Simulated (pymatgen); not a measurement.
# Li₈CoO₆: X-ray and neutron lines compared

Li₈CoO₆, hexagonal, space group P6₃cm (No. 185), a = 5.457 Å and c = 10.674 Å (computed by DFT). The two patterns below are simulations from the same structure, for Co Kα radiation (1.7903 Å) and neutrons of 1.594 Å (without magnetic scattering). The axis d doesn’t depend on the wavelength, so lines of the same planes stand at the same place.

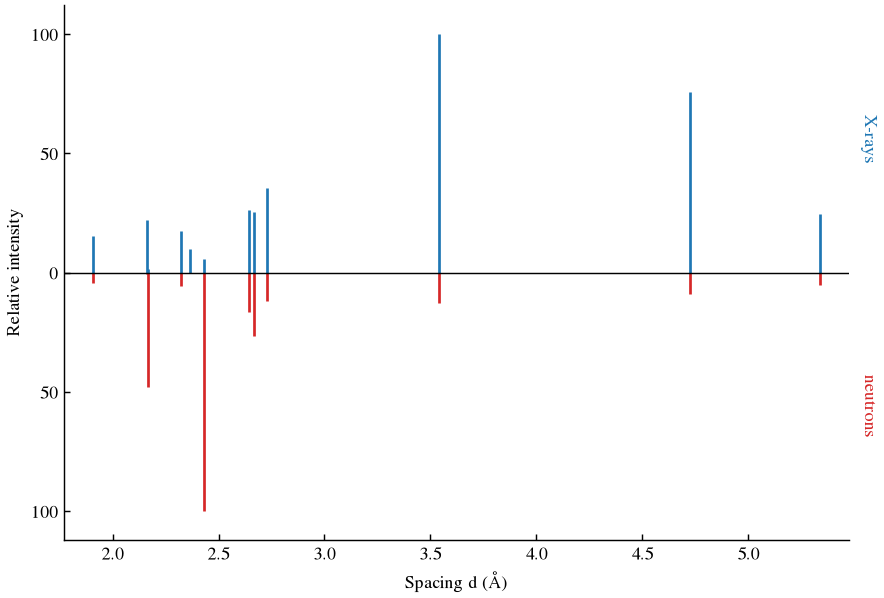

In the range that both cover, (102) (d = 3.538 Å) is the strongest line with X-rays and (112) (d = 2.429 Å) with neutrons. (112) goes from 6 % with X-rays to 100 % with neutrons. (102) goes from 100 % with X-rays to 13 % with neutrons. X-rays scatter from electrons, so Co with 27 of them outweighs Li with 3, and the atoms' scattering falls off towards small d. Neutrons scatter from nuclei, without such a fall-off, and with scattering lengths that have nothing to do with the number of electrons: 2.5 fm for Co, 5.8 fm for O and −1.9 fm for Li. The negative sign of Li means a phase opposite to that of the other nuclei. The X-ray pattern was computed with the atoms at rest, the neutron pattern with B factors of 1.2 to 2.3 Å². Both patterns are scaled to their strongest line in the range shown; lines under about 1 % are missing. The run says nothing on whether this crystal structure is the stable one.

Measured cost of the runs behind these results (pymatgen, Li8CoO6), all on 1 thread of AMD EPYC 9R45 (Zen 5), shared host:

| run | wall time |
| --- | --- |
| X-ray powder pattern | 1.1 s |
| neutron powder pattern | 1.2 s |
